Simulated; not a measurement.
## CeAl4Si2Rh: parallel and opposed starts

Aim: find out whether CeAl4Si2Rh carries moments, and which collinear order costs least.

Program: an electronic-structure code. Level of theory: PBE with U = 6 eV on Ce f; plane-wave spin-polarised DFT, collinear, default PAW files, self-consistent single point. Results are calculated unless marked as measured.

The experiments to compare with:

“Magnetic structure of the antiferromagnetic Kondo lattice compounds CeRhAl4Si2 and CeIrAl4Si2” (2015, arxiv:1503.06860) reports for CeRhAl4Si2, tetragonal KCu4S3 type, by neutron powder diffraction, magnetic Rietveld (ground flux-grown single crystals, 3.2 K): moment (ordered moment per Ce) 1.14 ± 0.02 μB.

In doubt: a part-filled 4f shell, where there is one, can sit in one of many states, so energies may not be the lowest and differences between runs may mislead.

### 1. The structure

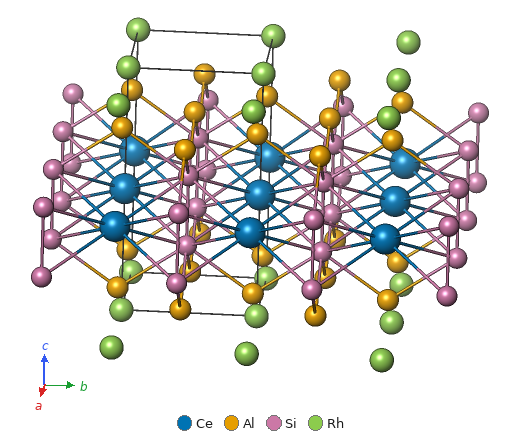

The cell as given, slightly off an axis (cerium blue, aluminium orange, silicon pink, rhodium green). 2×2×1 cells are drawn. Some periodic images of atoms are drawn too.

### 2. Order 1, typed as ferro +

The first start has every moment pointing the same way.

input.yaml reads:

```yaml
crystal:
  lattice:
    - [4.245376, 0.0, 0.0]
    - [0.0, 4.245376, 0.0]
    - [0.0, 0.0, 7.90682]
  atoms:
    - { symbol: Ce, position: [0.0, 0.0, 0.5], spin: 1.0 }
    - { symbol: Al, position: [0.0, 0.5, 0.829271] }
    - { symbol: Al, position: [0.5, 0.0, 0.829271] }
    - { symbol: Al, position: [0.0, 0.5, 0.170729] }
    - { symbol: Al, position: [0.5, 0.0, 0.170729] }
    - { symbol: Si, position: [0.5, 0.5, 0.64407] }
    - { symbol: Si, position: [0.5, 0.5, 0.35593] }
    - { symbol: Rh, position: [0.0, 0.0, 0.0] }
magnetization:
  spin_polarized: true
kpoints:
  mp_grid: { grid: [10, 10, 6] }
hamiltonian:
  xc: pbe
  hubbard: { sites: [{ species: Ce, l: f, u_eff: 6.0 }] }
scf:
  occupations: { method: fermi_dirac, width: 0.1 }
checkpoint:
  write: ground.run
  compress: false
  write_wavefunctions: false
  write_every: 100000
```

Command:

```console
$ dft run input.yaml --threads 4 --pin off --max-ram 8192MiB --backend cpu --events-out ev --progress --plain --runs-dir out
```

Numbers of over 12 decimals in the logs are rounded to 6 here.

Log:

```text
Ce: projections on atomic orbitals take those of the free atom [Kr 4d10] 4f1 5s2 5p6 5d1 6s2, of charge +0.00 (hamiltonian.pseudopotentials.projection_atoms); the dataset's partial waves leave at most 1.4e-5 of an orbital's norm unspanned inside its sphere
Al: projections on atomic orbitals take those of the free atom [Ne] 3s2 3p1, of charge +0.00 (hamiltonian.pseudopotentials.projection_atoms); the dataset's partial waves leave at most 3.3e-8 of an orbital's norm unspanned inside its sphere
Si: projections on atomic orbitals take those of the free atom [Ne] 3s2 3p2, of charge +0.00 (hamiltonian.pseudopotentials.projection_atoms); the dataset's partial waves leave at most 6.1e-8 of an orbital's norm unspanned inside its sphere
Rh: projections on atomic orbitals take those of the free atom [Ar 3d10] 4s2 4p6 4d8 5s1, of charge +0.00 (hamiltonian.pseudopotentials.projection_atoms); the dataset's partial waves leave at most 8.9e-6 of an orbital's norm unspanned inside its sphere
band count auto-derived: 35 (N_el = 49.0; filled up to band 25; 33 by the electrons, moments and atoms)
Engine: dft, aarch64-unknown-linux-gnu
Pseudopotentials: kind: paw
Pseudopotential: Ce, paw, valence charge 12, recommended cutoff 420 eV (normal), Ce.paw
Pseudopotential: Al, paw, valence charge 3, recommended cutoff 420 eV (normal), Al.paw
Pseudopotential: Si, paw, valence charge 4, recommended cutoff 420 eV (normal), Si.paw
Pseudopotential: Rh, paw, valence charge 17, recommended cutoff 420 eV (normal), Rh.paw
Functional definition: PBE
  parameter kappa = 0.804
  parameter beta = 0.066725
  exchange = pbe_x(kappa = kappa, mu = beta*pi^2/3)
  correlation = pbe_c(beta = beta)
Crystal: 8 atoms, lattice volume = 142.506 Å³
Basis set: ecut = 420 eV, 2763 PW (Γ)
Bands: 44, of which v1, the nominal top of the filled ones, is band 25 counted from 1 (24 counted from 0)
Symmetry: 16 space group operations
Space group: P4/mmm (ITA 123), of the structure as read, at distance tolerance 5.2e-5 Å
Magnetic group: BNS 123.339 (UNI 999), of the structure as read, at distance tolerance 5.2e-5 Å
k-points: 84 of 600
Non-local potential: Ce, projectors of the file, l = 0: 3, l = 1: 2, l = 2: 2, l = 3: 3
Non-local potential: Al, projectors of the file, l = 0: 2, l = 1: 2, l = 2: 1
Non-local potential: Si, projectors of the file, l = 0: 2, l = 1: 2, l = 2: 2
Non-local potential: Rh, projectors of the file, l = 0: 3, l = 1: 2, l = 2: 2, l = 3: 1
PAW form: soft (Blöchl's): semilocal exchange-correlation on the pseudo side does not see the compensation charge
PAW one-centre angular grid: Ce, 590 points (default); XC on 64 Gauss nodes
PAW one-centre angular grid: Al, 110 points (default); XC on 64 Gauss nodes
PAW one-centre angular grid: Si, 110 points (default); XC on 64 Gauss nodes
PAW one-centre angular grid: Rh, 590 points (default); XC on 64 Gauss nodes
Initial density: superposition of atomic densities (chi_scale 0.1, normalization cell, long waves kept (reshape's long-wave potential 0.17 eV rms))
Initial wavefunctions: pseudopotential atomic-orbital guess
Functional: x = pbe(κ = 0.804, μ = 0.219515), c = pbe(β = 0.066725)
SCF iter   1: F=—  HF=-16411.659876 eV  |F-HF|=—  |Δ(HF+E_count)|=         —  Δρ=9.18e-2 (↑7.92e-2 ↓9.18e-2)  dr2=9.79e1  dr2_m=5.36e-1  M=0.965 μB ∫|m|=1.099 μB  β_m=0.30  ethr=3.10e-3  ⟨swp⟩=6.1  Hψ=33599  notcnv=0  defer=264
preconditioner: auto → Kerker (q_TF=auto, 2.284 Å⁻¹)  [metal: Δε(μ)=0.005 eV  Ē_g=7.092 eV  σ=0.100 eV  W_gap=0.01  n_scr=36 (ndim 8)  ℏωp=17.9 eV  f_vac=0.001  D(μ)=4.97/eV (n_scr^D=38)]
spin=Collinear: Kerker preconditioning applied to the charge; magnetization (m = ρ↑ − ρ↓) channel mixes plain (no charge-response kernel on spin).
SCF iter   2: F=—  HF=-16405.005514 eV  |F-HF|=—  |Δ(HF+E_count)|=    6.65e0  Δρ=3.94e-2 (↑2.08e-2 ↓3.94e-2)  dr2=4.59e0  dr2_m=2.78e-1  M=0.985 μB ∫|m|=1.055 μB  β_m=0.29  ethr=3.10e-3  ⟨swp⟩=3.5  Hψ=20235  notcnv=0
SCF iter   3: F=—  HF=-16404.588222 eV  |F-HF|=—  |Δ(HF+E_count)|=   4.17e-1  Δρ=2.82e-2 (↑1.43e-2 ↓2.82e-2)  dr2=2.63e0  dr2_m=1.53e-1  M=0.983 μB ∫|m|=1.062 μB  β_m=0.63  ethr=3.10e-3  ⟨swp⟩=2.6  Hψ=11269  notcnv=0
SCF iter   4: F=—  HF=-16404.209497 eV  |F-HF|=—  |Δ(HF+E_count)|=   3.79e-1  Δρ=1.17e-2 (↑6.42e-3 ↓1.17e-2)  dr2=8.48e-1  dr2_m=2.40e-2  M=0.976 μB ∫|m|=1.070 μB  β_m=0.70  ethr=3.10e-3  ⟨swp⟩=2.9  Hψ=12248  notcnv=0  defer=1
SCF iter   5: F=—  HF=-16404.092681 eV  |F-HF|=—  |Δ(HF+E_count)|=   1.17e-1  Δρ=3.05e-3 (↑2.72e-3 ↓3.05e-3)  dr2=1.90e-1  dr2_m=5.04e-4  M=0.971 μB ∫|m|=1.071 μB  β_m=0.70  ethr=1.73e-3  ⟨swp⟩=2.9  Hψ=11173  notcnv=0
SCF iter   6: F=—  HF=-16404.085643 eV  |F-HF|=—  |Δ(HF+E_count)|=   7.04e-3  Δρ=7.28e-4 (↑7.28e-4 ↓6.90e-4)  dr2=1.55e-2  dr2_m=3.99e-5  M=0.985 μB ∫|m|=1.072 μB  β_m=0.81  ethr=3.88e-4  ⟨swp⟩=1.7  Hψ=9146  notcnv=0
SCF iter   7: F=—  HF=-16404.090280 eV  |F-HF|=—  |Δ(HF+E_count)|=   4.64e-3  Δρ=2.41e-4 (↑2.41e-4 ↓1.66e-4)  dr2=6.18e-4  dr2_m=2.01e-5  M=0.999 μB ∫|m|=1.075 μB  β_m=0.91  ethr=3.16e-5  ⟨swp⟩=1.3  Hψ=7537  notcnv=0
SCF iter   8: F=—  HF=-16404.091388 eV  |F-HF|=—  |Δ(HF+E_count)|=   1.11e-3  Δρ=8.16e-5 (↑8.16e-5 ↓5.12e-5)  dr2=3.00e-5  dr2_m=1.24e-6  M=1.009 μB ∫|m|=1.078 μB  β_m=0.95  ethr=1.26e-6  ⟨swp⟩=2.3  Hψ=9910  notcnv=0
Symmetry: 8 space group operations
k-points: 144 of 600
Initial density: handed on by an earlier stage of this run
SCF iter   1: F=—  HF=-16404.107094 eV  |F-HF|=—  |Δ(HF+E_count)|=         —  Δρ=1.10e-2 (↑1.10e-2 ↓4.71e-4)  dr2=3.42e-2  dr2_m=4.27e-2  M=1.002 μB ∫|m|=1.092 μB  ethr=2.04e-6  ⟨swp⟩=8.5  Hψ=74705  notcnv=0  defer=864
iteration 1: the SCF starts in the orbital order of the open f shells that the search before it chose, by its bands or by converging an SCF in each of two, with that order's moments; no other order was found more than 0.2 meV higher (one found slightly lower counts as degenerate)
preconditioner: auto → Kerker (q_TF=auto, 2.284 Å⁻¹)  [metal: Δε(μ)=0.004 eV  Ē_g=9.234 eV  σ=0.100 eV  W_gap=0.01  n_scr=36 (ndim 8)  ℏωp=19.4 eV  f_vac=0.001  D(μ)=2.38/eV (n_scr^D=16)]
spin=Collinear: Kerker preconditioning applied to the charge; magnetization (m = ρ↑ − ρ↓) channel mixes plain (no charge-response kernel on spin).
SCF iter   2: F=—  HF=-16404.112607 eV  |F-HF|=—  |Δ(HF+E_count)|=         —  Δρ=6.34e-4 (↑2.61e-4 ↓6.34e-4)  dr2=6.06e-4  dr2_m=1.60e-4  M=1.002 μB ∫|m|=1.105 μB  β_m=0.30  ethr=2.04e-6  ⟨swp⟩=4.0  Hψ=38724  notcnv=1  defer=1
Mixer restart at iter 2: flushing history
SCF iter   3: F=—  HF=-16404.112687 eV  |F-HF|=—  |Δ(HF+E_count)|=   7.99e-5  Δρ=4.68e-4 (↑1.73e-4 ↓4.68e-4)  dr2=2.52e-4  dr2_m=8.98e-5  M=1.002 μB ∫|m|=1.105 μB  β_m=0.60  ethr=1.24e-6  ⟨swp⟩=1.0  Hψ=12706  notcnv=0  defer=1
SCF iter   4: F=—  HF=-16404.112821 eV  |F-HF|=—  |Δ(HF+E_count)|=   1.34e-4  Δρ=1.38e-4 (↑9.67e-5 ↓1.38e-4)  dr2=9.97e-5  dr2_m=5.27e-6  M=1.002 μB ∫|m|=1.107 μB  β_m=0.54  ethr=5.14e-7  ⟨swp⟩=2.0  Hψ=18300  notcnv=0  defer=1
SCF iter   5: F=—  HF=-16404.112821 eV  |F-HF|=—  |Δ(HF+E_count)|=   1.84e-7  Δρ=2.35e-5 (↑1.88e-5 ↓2.35e-5)  dr2=2.03e-6  dr2_m=2.54e-7  M=1.002 μB ∫|m|=1.108 μB  β_m=0.71  ethr=2.04e-7  ⟨swp⟩=2.4  Hψ=17863  notcnv=0  defer=1
SCF iter   6: F=—  HF=-16404.112822 eV  |F-HF|=—  |Δ(HF+E_count)|=   9.59e-7  Δρ=6.72e-6 (↑6.18e-6 ↓6.72e-6)  dr2=2.07e-7  dr2_m=1.47e-8  M=1.002 μB ∫|m|=1.108 μB  β_m=0.86  ethr=4.14e-9  ⟨swp⟩=2.0  Hψ=18556  notcnv=0  defer=1
iter 7 did not close the SCF: its close was put off for a magnetic moment that had not settled (scf_convergence_deferred on its scf_iter line)
SCF iter   7: F=-16404.112822 eV  HF=-16404.112822 eV  |F-HF|=4.68e-8  |Δ(HF+E_count)|=   2.32e-7  Δρ=3.27e-6 (↑3.27e-6 ↓1.44e-6)  dr2=1.04e-8  dr2_m=4.93e-9  M=1.002 μB ∫|m|=1.108 μB  β_m=0.93  ethr=2.04e-10  ⟨swp⟩=3.5  Hψ=39192  notcnv=0
SCF iter   8: F=-16404.112822 eV  HF=-16404.112822 eV  |F-HF|=2.47e-8  |Δ(HF+E_count)|=   1.60e-7  Δρ=2.37e-6 (↑2.37e-6 ↓9.18e-7)  dr2=5.24e-9  dr2_m=2.37e-9  M=1.002 μB ∫|m|=1.108 μB  ethr=2.13e-11  ⟨swp⟩=1.2  Hψ=32718  notcnv=0
SCF 1 converged in 8 iterations: F = -16404.112822 eV  dr2 = 5.24e-9
  greatest PAW one-centre occupation: 1.000 electrons in one spin orbital (limit 2), on the Rh atom at site 7 (counted from 0), in its partial waves of l = 0
SCF converged after 16 iterations (8 of them in the search for the orbital order of the open f shells)
Magnetization: 1.0022 μB (25.0011 up, 23.9989 down)
Absolute magnetization: 1.0913 μB (∫|ρ↑−ρ↓|, with the PAW one-centre terms)
Spin contamination: 0.1152 ħ² per cell (⟨S²⟩ above its minimum at these occupations)
Per-site moments (μB) at R_I (Å): [(0.991817, 1.324455), (-0.002641, 1.037673), (-0.00111885, 1.037673), (-0.002641, 1.037673), (-0.00111885, 1.037673), (-0.00363264, 0.939787), (-0.00363264, 0.939787), (-0.00147052, 1.037673)]
Free energy (F): -16404.112822 eV
Harris-Foulkes:  -16404.112822 eV  (|F-HF|=2.47e-8)
Internal energy: -16404.035489 eV  (E = F + TS)
E sigma→0 (E₀):  -16404.074156 eV
Entropy (-TS):   -0.077333 eV (-9.667 meV/atom)
Fermi energy:    10.983411 eV
--- Per-component energies (eV) ---
  E_band       = -216.149247
  E_kinetic    = 1122.172180
  E_local      = -3574.492061  (includes V_loc(G=0)·N_el)
  E_nonlocal   = 408.334336
  E_hartree    = 1413.721294
  E_xc         = -717.818978
  E_vxc        = -740.279750  (∫ρ·V_xc dr)
  E_hubbard    = 0.314416  (on-site DFT+U / exact-exchange correction)
  E_vhub       = -2.619127  (the Hubbard potential's part of the band-sum identity)
  E_paw        = -11962.267578  (= ΣΔE_a)
  E_vpaw       = -256.706085  (= ΣTr[D̂ρ^β])
  E_aug_tail   = 0.000886  (compensation charges beyond the density's cutoff)
  E_ewald      = -3093.999986
  E_smearing   = -0.077333  (= −TS)
  E_closure    = 0.000000  (closes the sum)
  Σ components = -16404.112822   (vs F -16404.112822, Δ=0.00e0)
--- Band table (eV; the first three rows and the last of 288) ---
  k-point 0 ↑: bands = [... 21 lower, 8.9918, 9.3660, 9.3776, 10.5276, 11.1882, 11.3947, 11.4075, 12.4075, ... 15 higher]
  k-point 1 ↑: bands = [... 21 lower, 9.2717, 9.2956, 9.8777, 10.6410, 11.3974, 11.4309, 11.5726, 12.4005, ... 15 higher]
  k-point 2 ↑: bands = [... 21 lower, 9.0937, 9.1742, 10.5396, 10.8640, 11.8087, 11.8489, 11.9224, 12.3505, ... 15 higher]
  k-point 143 ↓: bands = [... 21 lower, 8.2810, 8.3088, 8.5911, 11.7008, 12.5529, 12.5942, 14.4050, 14.4106, ... 15 higher]
Occupation matrices written to <dir>
```

The job ended after 59 s (4 threads of Arm Neoverse V2, shared host; peak memory 1.6 GiB).

The column dr2 measures how far the density is from self-consistency, as an energy; F and HF (Harris–Foulkes) agree once it is small.

Site moment by atom:

```tsv
atom	site moment (μB)
Ce1	0.992
Al2	-0.003
Al3	-0.001
Al4	-0.003
Al5	-0.001
Si6	-0.004
Si7	-0.004
Rh8	-0.001
```

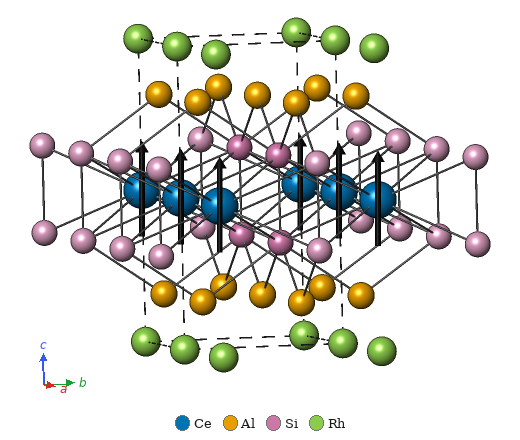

Site moment as arrows, the longest 0.992 μB. Up and down stand for the sign. Arrows give size and sign along the axis of quantisation, drawn up and down the page. 2×1×1 cells are drawn. Some periodic images of atoms are drawn too.

The run ends ferromagnetic, with moments up to 0.992 μB.

(Part 1 of 3 ends here.)

[Logs and program files are shortened in this print: banners, set-up blocks, solver, clock and traceback lines can be left out without a mark of their own.]

[Logs are printed without paths, hosts, clocks, repeated set-up lines and the standing remarks that a program may print on its own settings, such as how far it seeks lower states.]

[Hosts, paths, dates, database ids (printed as entryN), source tags and the programs' standing remarks are cut or masked in the printed files.]

[Where a cell is said to come from a database of computed structures, the database is the Materials Project.]
